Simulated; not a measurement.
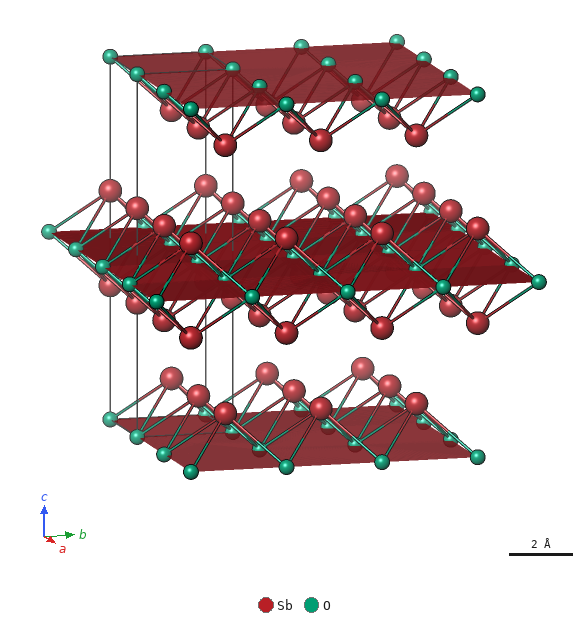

*The input geometry (polyhedral view of the cell 2 times as large as that of the calculation, set on its symmetry axes, repeated 3 × 3 × 1, seen slightly off an axis; polyhedra are completed across the faces of the cell).*

**Run report: Sb₂O, single-point calculation**

The run: single-point calculation of Sb₂O (I4/mmm, 3 atoms in the cell). Method and program: DFT, PBE, dispersion d3bj, plane waves, PAW, no spin polarisation.

The structure was made by a generator, so it may or may not be a known phase.

**Input**
```yaml
crystal:
  lattice:
    - [-1.5778098574, 1.5778098574, 5.8647975208]
    - [1.5778098574, -1.5778098574, 5.8647975208]
    - [1.5778098574, 1.5778098574, -5.8647975208]
  atoms:
    - { symbol: Sb, position: [0.6304023718, 0.6304023718, 0.0] }
    - { symbol: Sb, position: [0.3695976282, 0.3695976282, 0.0] }
    - { symbol: O, position: [0.0, 0.0, 0.0] }
basis:
  ecutwfc: 420
  xc_grid: 1
kpoints:
  mp_grid: { grid: [20, 20, 20] }
hamiltonian:
  xc: pbe
  dispersion: d3bj
scf:
  occupations: { method: tetrahedron }
output:
  forces: true
  eigenvalues: true
  stress: true
```

Machine: 1 thread of Arm Neoverse V2, 24 GiB of memory available, shared host.

Command:
```bash
dft run input.yaml --threads 1 --pin off --max-ram 2560MiB --backend cpu --events-out ev --progress --plain --runs-dir out
```

**Output**
```
Warning: output.forces, output.stress, relax.cell or npt_langevin: where a Kohn–Sham band that disperses or a degenerate level is filled in part under the method tetrahedron, the forces or the stress that this run publishes need not agree with its energy (scf.occupations.method in the input reference, under Limitations); prefer a smearing scheme for the forces or the stress
basis.fft_grid_basis auto: the FFT boxes are laid along the combinations [[1, 0, 1], [0, 1, 1], [0, 0, 1]] of the cell's own vectors, 3.156, 3.156 and 6.275 Å long. The dense box has 24×24×45 points. Along the cell's own vectors, as sized, it would have 45×45×45, 3.52 times as many. Of the 16 symmetry operations that the crystal satisfies within crystal.symmetry.tolerance (time reversal apart; of a slab, those that keep its plane) the dense box along the cell's own vectors carries 16, and the one as laid loses 12 of those. basis.fft_grid_basis: typed keeps the cell's own vectors: state it where this run's energies or levels are differenced outside the engine with another run's, or held beside a run that keeps those vectors.
Engine: dft, aarch64-unknown-linux-gnu
Pseudopotentials: kind: paw
Pseudopotential: Sb, paw, valence charge 15, recommended cutoff 420 eV (normal), Sb.paw
Pseudopotential: O, paw, valence charge 6, recommended cutoff 420 eV (normal), O.paw
Functional definition: PBE
  parameter kappa = 0.804
  parameter beta = 0.06672455060314922
  exchange = pbe_x(kappa = kappa, mu = beta*pi^2/3)
  correlation = pbe_c(beta = beta)
Crystal: 3 atoms, lattice volume = 58.401 Å³
Basis set: ecut = 420 eV, 1151 PW (Γ), FFT grids on a1+a3, a2+a3, a3
Bands: 22, of which v1, the nominal top of the filled ones, is band 18 counted from 1 (17 counted from 0)
Symmetry: 16 space group operations
Space group: I4/mmm (ITA 139), of the structure as read, at distance tolerance 3.9e-5 Å
k-points: 641 of 8000
Non-local potential: Sb, projectors of the file, l = 0: 2, l = 1: 2, l = 2: 2, l = 3: 2
Non-local potential: O, projectors of the file, l = 0: 2, l = 1: 2, l = 2: 1
PAW form: soft (Blöchl's): semilocal exchange-correlation on the pseudo side does not see the compensation charge
PAW one-centre angular grid: Sb, 590 points (default); XC on 64 Gauss nodes
PAW one-centre angular grid: O, 110 points (default); XC on 64 Gauss nodes
Initial density: superposition of atomic densities (neutral atoms: chi_scale 0, normalization atom), corrected by the library's trained network
Initial wavefunctions: pseudopotential atomic-orbital guess
Functional: x = pbe(κ = 0.804, μ = 0.2195149727645171), c = pbe(β = 0.06672455060314922)
SCF iter   1: F=—  HF=-13534.890434 eV  |F-HF|=—  |Δ(HF+E_count)|=         —  Δρ=5.32e-3  dr2=3.50e-2  ethr=1.77e-3  ⟨swp⟩=6.2  Hψ=67718  notcnv=0
preconditioner: auto → Kerker (q_TF=auto, 2.517 Å⁻¹)  [metal: no gap  n_scr=12 (ndim 8)  ℏωp=19.4 eV  f_vac=0.000]
SCF iter   2: F=—  HF=-13534.885592 eV  |F-HF|=—  |Δ(HF+E_count)|=   4.84e-3  Δρ=3.59e-3  dr2=6.06e-3  ethr=9.71e-5  ⟨swp⟩=2.0  Hψ=22550  notcnv=0  defer=105
SCF iter   3: F=—  HF=-13534.884715 eV  |F-HF|=—  |Δ(HF+E_count)|=   8.78e-4  Δρ=1.08e-3  dr2=2.84e-3  ethr=1.68e-5  ⟨swp⟩=2.0  Hψ=20924  notcnv=0  defer=108
SCF iter   4: F=—  HF=-13534.884252 eV  |F-HF|=—  |Δ(HF+E_count)|=   4.63e-4  Δρ=3.90e-4  dr2=3.98e-4  ethr=7.89e-6  ⟨swp⟩=2.2  Hψ=18065  notcnv=0  defer=108
SCF iter   5: F=—  HF=-13534.884169 eV  |F-HF|=—  |Δ(HF+E_count)|=   8.30e-5  Δρ=2.31e-4  dr2=4.82e-5  ethr=1.11e-6  ⟨swp⟩=2.2  Hψ=19394  notcnv=0  defer=108
SCF iter   6: F=—  HF=-13534.884161 eV  |F-HF|=—  |Δ(HF+E_count)|=   8.11e-6  Δρ=7.76e-5  dr2=3.01e-6  ethr=1.34e-7  ⟨swp⟩=2.0  Hψ=28014  notcnv=0  defer=108
SCF iter   7: F=—  HF=-13534.884159 eV  |F-HF|=—  |Δ(HF+E_count)|=   1.96e-6  Δρ=1.51e-5  dr2=1.03e-7  ethr=8.36e-9  ⟨swp⟩=2.6  Hψ=28585  notcnv=0  defer=108
SCF iter   8: F=-13534.884159 eV  HF=-13534.884159 eV  |F-HF|=3.67e-9  |Δ(HF+E_count)|=   2.70e-8  Δρ=5.31e-6  dr2=1.06e-8  ethr=2.78e-10  ⟨swp⟩=4.3  Hψ=46143  notcnv=0
SCF 1 converged in 8 iterations: F = -13534.884159 eV  dr2 = 1.06e-8
  greatest PAW one-centre occupation: 0.996 electrons in one spin orbital (limit 2), on the Sb atom at site 1 (counted from 0), in its partial waves of l = 2
SCF converged after 8 iterations
Stability not checked: this state was not tested for a lower state beside it, because cold or Methfessel-Paxton smearing, or corrected tetrahedra, fill the levels in a way that the test cannot read (fill_not_monotonic; see scf.lower_state_search)
Free energy (F): -13534.884159 eV
Harris-Foulkes:  -13534.884159 eV  (|F-HF|=3.67e-9)
Internal energy: -13534.884155 eV  (E = F + TS)
E sigma→0 (E₀):  -13534.884159 eV
Entropy (-TS):   -0.000004 eV (-0.001 meV/atom)
Fermi energy:    11.718555 eV
--- Per-component energies (eV) ---
  E_band       = -269.543552
  E_kinetic    = 584.693602
  E_local      = -3068.923903  (includes V_loc(G=0)·N_el)
  E_nonlocal   = 770.490109
  E_hartree    = 1374.239012
  E_xc         = -350.402206
  E_vxc        = -286.184683  (∫ρ·V_xc dr)
  E_paw        = -9304.768202  (= ΣΔE_a)
  E_vpaw       = -1018.101421  (= ΣTr[D̂ρ^β])
  E_aug_tail   = 0.002279  (compensation charges beyond the density's cutoff)
  E_ewald      = -3539.018135
  E_disp       = -1.196711  (pairwise vdW)
  E_smearing   = -0.000004  (= −TS)
  E_closure    = -0.000000  (closes the sum)
  Σ components = -13534.884159   (vs F -13534.884159, Δ=0.00e0)
--- Forces (eV/Å), atoms counted from 1 ---
  atom   1  Sb    -0.00000000    -0.00000000    -0.00001949
  atom   2  Sb     0.00000000    -0.00000000     0.00001949
  atom   3  O      0.00000000     0.00000000    -0.00000000
  max |Σ_I F_I| component: 3.47e-18 eV/Å
--- Stress (GPa, compression-positive) ---
       -3.151419      -0.000000      -0.000000
       -0.000000      -3.151419      -0.000000
       -0.000000      -0.000000      -3.097886
  P = ⅓ Tr σ = -3.1336 GPa (-31.336 kbar)
--- Band table (eV; the first three rows and the last of 641) ---
  k-point 0: bands = ["-17.8454", "-17.8424", "-17.8295", "-17.7430", "-17.7143", "-17.7143", "-17.7071", "-17.7071", "-17.6902", "-17.6836", "-6.5482", "0.2670", "1.5257", "7.6264", "8.8654", "8.8654", "9.7700", "14.9275", "14.9275", "16.8226", "17.0939", "17.0939"]
  k-point 1: bands = ["-17.8405", "-17.8377", "-17.8277", "-17.7411", "-17.7162", "-17.7152", "-17.7080", "-17.7073", "-17.6919", "-17.6854", "-6.5192", "0.3070", "1.5948", "7.3779", "8.7892", "9.2166", "9.7038", "14.4416", "14.7399", "16.5711", "16.7519", "16.7693"]
  k-point 2: bands = ["-17.8264", "-17.8238", "-17.8227", "-17.7358", "-17.7217", "-17.7175", "-17.7109", "-17.7081", "-17.6969", "-17.6905", "-6.4354", "0.4258", "1.8011", "6.9976", "8.5709", "9.5077", "9.8956", "13.4534", "14.3217", "15.7339", "15.9184", "16.6370"]
  k-point 640: bands = ["-17.8492", "-17.8386", "-17.8315", "-17.7405", "-17.7336", "-17.7336", "-17.6880", "-17.6877", "-17.6877", "-17.6858", "-6.5204", "-0.2504", "2.0372", "7.7950", "8.8249", "8.8249", "11.2241", "12.9099", "15.4412", "15.4412", "16.5865", "16.5865"]
```

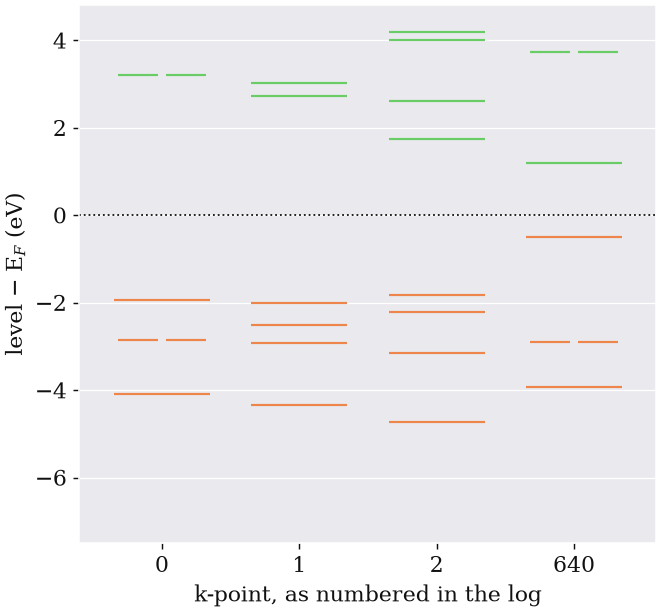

*Kohn–Sham levels near the Fermi level (dotted) at the few k-points that the log prints; levels within 0.02 eV of each other stand side by side.*

The system is metallic on the full mesh.

**Summary**

```json
{"quantity": "outcome", "value": "converged"}
{"quantity": "space group (tolerance 0.01 Å)", "value": "I4/mmm (139)"}
{"quantity": "electrons treated", "value": "36"}
{"quantity": "free energy", "value": "−13534.8842 eV"}
{"quantity": "Fermi energy", "value": "11.719 eV"}
{"quantity": "gap on the k-point mesh", "value": "none (metallic)"}
{"quantity": "pressure", "value": "−3.13 GPa"}
{"quantity": "largest force (length of the vector)", "value": "under 0.001 eV/Å"}
{"quantity": "wall time", "value": "33 s"}
{"quantity": "peak memory", "value": "0.8 GiB"}
```

**Remarks**

Settings chosen away from the usual ones: basis.xc_grid set to 1; hamiltonian.dispersion set to d3bj; scf.occupations.width removed; scf.occupations.method set to tetrahedron (from gaussian). The program warns: forces and stress from tetrahedron occupations may miss the slope of the energy.
